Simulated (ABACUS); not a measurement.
# Na: single-point calculation at one volume of an equation of state (part 1 of 2)

- system: Na (Im-3m, 1 atom in the cell)
- method: Kohn-Sham DFT of a periodic cell, TPSS, SG15 ONCV 1.2 PBE, no spin polarisation (ABACUS 3.10.1)

The structure derives from an entry of the Crystallography Open Database. It belongs to a series of runs on one base structure; here: volume scaled by 1.02.

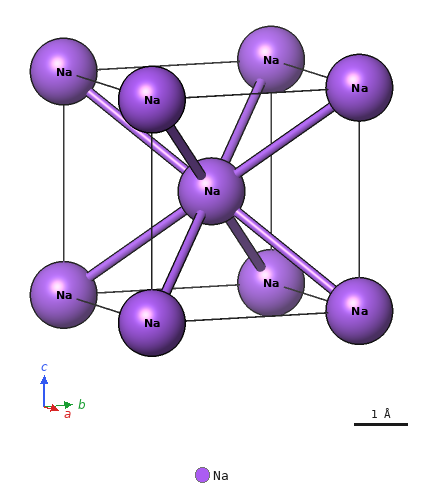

Figure 1. The structure as given in the input (ball-and-stick view of the cell 2 times as large as that of the calculation, set on its symmetry axes, seen slightly off an axis). Near neighbours in the crystal (not all of them lie inside the picture): Na has 8 Na at 3.73 Å.

## Results in brief

| quantity | value |
| --- | --- |
| outcome | converged |
| space group (tolerance 0.01 Å) | Im-3m (229) |
| electrons treated | 9 |
| free energy | −1159.0494 eV |
| Fermi energy | 1.689 eV |
| gap on the k-point mesh | none (metallic) |
| pressure | −0.53 GPa |
| largest force (length of the vector) | under 0.001 eV/Å |
| hardware | 4 threads of AMD EPYC (Zen 3), 16 GiB of memory available, shared host |

## The input
```python
"""ABACUS run from a structure file: ASE reads it, the script writes STRU, KPT and INPUT."""
import re
import subprocess
from ase.io import read
from ase.units import Bohr

atoms = read("Na.xyz")
atoms = atoms[(-atoms.numbers).argsort(kind="stable")]  # ABACUS lists atoms element by element
pseudo = {'Na': 'Na_ONCV_PBE-1.2.upf'}
orbital = {}
magmoms = None
kmesh = [6, 6, 6]
params = {
    'suffix': 'Na',
    'calculation': 'scf',
    'basis_type': 'pw',
    'pseudo_dir': './',
    'symmetry': 1,
    'dft_functional': 'MGGA_X_TPSS+MGGA_C_TPSS',
    'ecutwfc': 103,
    'pseudo_rcut': 10,
    'nspin': 1,
    'nbands': 9,
    'ks_solver': 'dav',
    'smearing_method': 'fd',
    'smearing_sigma': 0.00367493,
    'scf_thr': 1e-08,
    'scf_nmax': 100,
    'mixing_type': 'broyden',
    'mixing_beta': 0.7,
    'cal_force': 1,
    'cal_stress': 1,
    'mixing_tau': 1,
    'kpar': 4,
}

symbols = atoms.get_chemical_symbols()
elements = list(dict.fromkeys(symbols))
lines = ["ATOMIC_SPECIES"] + [f"{e} {atoms.get_masses()[symbols.index(e)]:.4f} {pseudo[e]}" for e in elements]
if orbital:
    lines += ["", "NUMERICAL_ORBITAL"] + [orbital[e] for e in elements]
lines += ["", "LATTICE_CONSTANT", f"{1 / Bohr:.10f}", "", "LATTICE_VECTORS"]
lines += [" ".join(f"{x:.10f}" for x in v) for v in atoms.cell]
lines += ["", "ATOMIC_POSITIONS", "Direct"]
for e in elements:
    lines += ["", e, "0.0", str(symbols.count(e))]
    for i, p in enumerate(atoms.get_scaled_positions(wrap=False)):
        if symbols[i] == e:
            mag = "" if magmoms is None else " mag " + " ".join(str(x) for x in (magmoms[i] if isinstance(magmoms[i], list) else [magmoms[i]]))
            lines.append(" ".join(f"{x:.10f}" for x in p) + " 1 1 1" + mag)
open("STRU", "w").write("\n".join(lines) + "\n")
open("KPT", "w").write("K_POINTS\n0\nGamma\n%d %d %d 0 0 0\n" % tuple(kmesh))
open("INPUT", "w").write("INPUT_PARAMETERS\n" + "".join(f"{k:<20s}{v}\n" for k, v in params.items()))

done = subprocess.run(['mpirun', '-np', '4', 'abacus'])
if done.returncode:
    raise SystemExit(done.returncode)
log = open("OUT.Na/running_scf.log").read()
print("final energy (eV):", re.findall(r"FINAL_ETOT_IS (\S+)", log))
```

## File Na.xyz
```
1
Lattice="-2.1551792212 2.1551792212 2.1551792212 2.1551792212 -2.1551792212 2.1551792212 2.1551792212 2.1551792212 -2.1551792212" Properties=species:S:1:pos:R:3 pbc="T T T"
Na     0.0000000000      0.0000000000      0.0000000000
```

## File INPUT
```
INPUT_PARAMETERS
suffix              Na
calculation         scf
basis_type          pw
pseudo_dir          ./
symmetry            1
dft_functional      MGGA_X_TPSS+MGGA_C_TPSS
ecutwfc             103
pseudo_rcut         10
nspin               1
nbands              9
ks_solver           dav
smearing_method     fd
smearing_sigma      0.00367493
scf_thr             1e-08
scf_nmax            100
mixing_type         broyden
mixing_beta         0.7
cal_force           1
cal_stress          1
mixing_tau          1
kpar                4
```

## File STRU
```
ATOMIC_SPECIES
Na 22.9898 Na_ONCV_PBE-1.2.upf

LATTICE_CONSTANT
1.8897261258

LATTICE_VECTORS
-2.1551792212 2.1551792212 2.1551792212
2.1551792212 -2.1551792212 2.1551792212
2.1551792212 2.1551792212 -2.1551792212

ATOMIC_POSITIONS
Direct

Na
0.0
1
-0.0000000000 0.0000000000 0.0000000000 1 1 1
```

## File KPT
```
K_POINTS
0
Gamma
6 6 6 0 0 0
```

Launch command:
```bash
OMP_NUM_THREADS=1 python run_abacus.py > log
```

## Log
```
ABACUS v3.10.1

               Atomic-orbital Based Ab-initio Computation at UStc

 ------------------------------------------------------------------------------------

 READING GENERAL INFORMATION
                           global_out_dir = OUT.Na/
                           global_in_card = INPUT
                               pseudo_dir = ./
                              orbital_dir =
                                    DSIZE = 4
                                    GSIZE = 1

 READING UNITCELL INFORMATION
                                    ntype = 1
                  lattice constant (Bohr) = 1.88973
              lattice constant (Angstrom) = 1

 READING ATOM TYPE 1
                               atom label = Na
                      L=0, number of zeta = 1
                      L=1, number of zeta = 1
                      L=2, number of zeta = 1
             number of atom for this type = 1

                        TOTAL ATOM NUMBER = 1
DIRECT COORDINATES
    atom                   x                   y                   z     mag                  vx                  vy                  vz
taud_Na1            0.0000000000        0.0000000000        0.0000000000  0.0000        0.0000000000        0.0000000000        0.0000000000

                          Volume (Bohr^3) = 270.213
                             Volume (A^3) = 40.0414

 Lattice vectors: (Cartesian coordinate: in unit of a_0)
             -2.15518            +2.15518            +2.15518
             +2.15518            -2.15518            +2.15518
             +2.15518            +2.15518            -2.15518
 Reciprocal vectors: (Cartesian coordinate: in unit of 2 pi/a_0)
                   +0           +0.231999           +0.231999
            +0.231999                  +0           +0.231999
            +0.231999           +0.231999                  +0
 The esolver type has been set to : ksdft_pw

                PAO radial cut off (Bohr) = 10

 Read in pseudopotential file is Na_ONCV_PBE-1.2.upf
                     pseudopotential type = NC
          exchange-correlation functional = PBE
                 nonlocal core correction = 0
                        valence electrons = 9
                                     lmax = 1
                           number of zeta = 0
                     number of projectors = 4
                           L of projector = 0
                           L of projector = 0
                           L of projector = 1
                           L of projector = 1
 XC functional updated to : MGGA_X_TPSS+MGGA_C_TPSS
          exchange-correlation functional = MGGA_X_TPSS+MGGA_C_TPSS
     initial pseudo atomic orbital number = 0

 SETUP THE ELECTRONS NUMBER
            electron number of element Na = 9
      total electron number of element Na = 9
            AUTOSET number of electrons:  = 9
                           occupied bands = 5
                                   NBANDS = 9
                                   NLOCAL = 9

%%%%%%%%%%%%%%%%%%%%%%%%%%%%%%%%%%%%%%%%%%%%%%%%%%%%%%%%%%%%%%%%%%%%%%%%%%%%%%%%%%%%%%%%%%%%%%%%%%%%%%%%%%
 Warning: the number of valence electrons in pseudopotential > 1 for Na: [Ne] 3s1
 Pseudopotentials with additional electrons can yield (more) accurate outcomes, but may be less efficient.
 If you're confident that your chosen pseudopotential is appropriate, you can safely ignore this warning.
%%%%%%%%%%%%%%%%%%%%%%%%%%%%%%%%%%%%%%%%%%%%%%%%%%%%%%%%%%%%%%%%%%%%%%%%%%%%%%%%%%%%%%%%%%%%%%%%%%%%%%%%%%

 SETUP THE PLANE WAVE BASIS
 energy cutoff for charge/potential (unit:Ry) = 412
            fft grid for charge/potential = [ 45, 45, 45 ]
                        fft grid division = [ 1, 1, 1 ]
        big fft grid for charge/potential = [ 45, 45, 45 ]
                                     nbxx = 91125
                                     nrxx = 91125

 SETUP PLANE WAVES FOR CHARGE/POTENTIAL
                    number of plane waves = 38247
                         number of sticks = 1535

 PARALLEL PW FOR CHARGE/POTENTIAL
     PROC   COLUMNS(POT)             PW
        1           1535          38247
 --------------- sum -------------------
        1           1535          38247
                            number of |g| = 320
                                  max |g| = 37.246
                                  min |g| = 0

----------- Double Check Mixing Parameters Begin ------------
mixing_type: broyden
mixing_beta: 0.7
mixing_gg0: 1
mixing_gg0_min: 0.1
mixing_ndim: 8
----------- Double Check Mixing Parameters End ------------

 LATTICE VECTORS: (CARTESIAN COORDINATE: IN UNIT OF A0)
             -2.15518            +2.15518            +2.15518
             +2.15518            -2.15518            +2.15518
             +2.15518            +2.15518            -2.15518
                       right hand lattice = 1
                                   NORM_A = 3.73288
                                   NORM_B = 3.73288
                                   NORM_C = 3.73288
                           ALPHA (DEGREE) = 109.471
                           BETA  (DEGREE) = 109.471
                           GAMMA (DEGREE) = 109.471

 The lattice vectors have been changed (STRU_SIMPLE.cif)

(for optimal symmetric configuration:)
                             BRAVAIS TYPE = 2
                     BRAVAIS LATTICE NAME = 02. Cubic I (body-centered)
                                    ibrav = 2
                                    IBRAV = 2
                                  BRAVAIS = BODY CENTERED CUBIC
                       LATTICE CONSTANT A = 4.31036
Original cell was already a primitive cell.
                        ROTATION MATRICES = 48
              PURE POINT GROUP OPERATIONS = 48
                   SPACE GROUP OPERATIONS = 48
                              POINT GROUP = O_h
               POINT GROUP IN SPACE GROUP = O_h

 SETUP K-POINTS
                                    nspin = 1
                   Input type of k points = Monkhorst-Pack(Gamma)
                                   nkstot = 216
                       right hand lattice = 1
(for reciprocal lattice: )
                             BRAVAIS TYPE = 3
                     BRAVAIS LATTICE NAME = 03. Cubic F (face-centered)
                                    ibrav = 3
                       right hand lattice = 1
(for k-lattice: )
                             BRAVAIS TYPE = 3
                     BRAVAIS LATTICE NAME = 03. Cubic F (face-centered)
                                    ibrav = 3
                       right hand lattice = 1
                        ROTATION MATRICES = 48
                               nkstot_ibz = 16
K-POINTS REDUCTION ACCORDING TO SYMMETRY
     IBZ    DIRECT_X    DIRECT_Y    DIRECT_Z  WEIGHT  ibz2bz
       1  0.00000000  0.00000000  0.00000000  0.0046       0
       2 -0.16666667  0.16666667  0.00000000  0.0556       1
       3 -0.33333333  0.33333333  0.00000000  0.0556       2
       4  0.50000000  0.50000000  0.00000000  0.0278       3
       5 -0.33333333  0.16666667  0.16666667  0.1111       7
       6  0.50000000  0.33333333  0.16666667  0.2222       8
       7  0.33333333  0.33333333  0.33333333  0.0370      14
       8  0.50000000  0.16666667  0.16666667  0.0370      43
       9  0.33333333  0.33333333  0.16666667  0.0556      44
      10 -0.16666667  0.16666667  0.16666667  0.0278      47
      11 -0.33333333  0.16666667  0.33333333  0.1111      52
      12  0.50000000  0.50000000  0.16666667  0.0556      57
      13  0.50000000  0.33333333  0.33333333  0.1111      58
      14 -0.33333333  0.33333333  0.33333333  0.0278      88
      15  0.50000000  0.50000000  0.33333333  0.0556      93
      16  0.50000000  0.50000000  0.50000000  0.0046     129

                               nkstot now = 16
[... K-POINTS DIRECT COORDINATES: 16 rows ...]

           k-point number in this process = 4
       minimum distributed K point number = 4
[... stars of the k points ...]

[... K-POINTS CARTESIAN COORDINATES: 4 rows ...]

[... K-POINTS DIRECT COORDINATES: 4 rows ...]
```
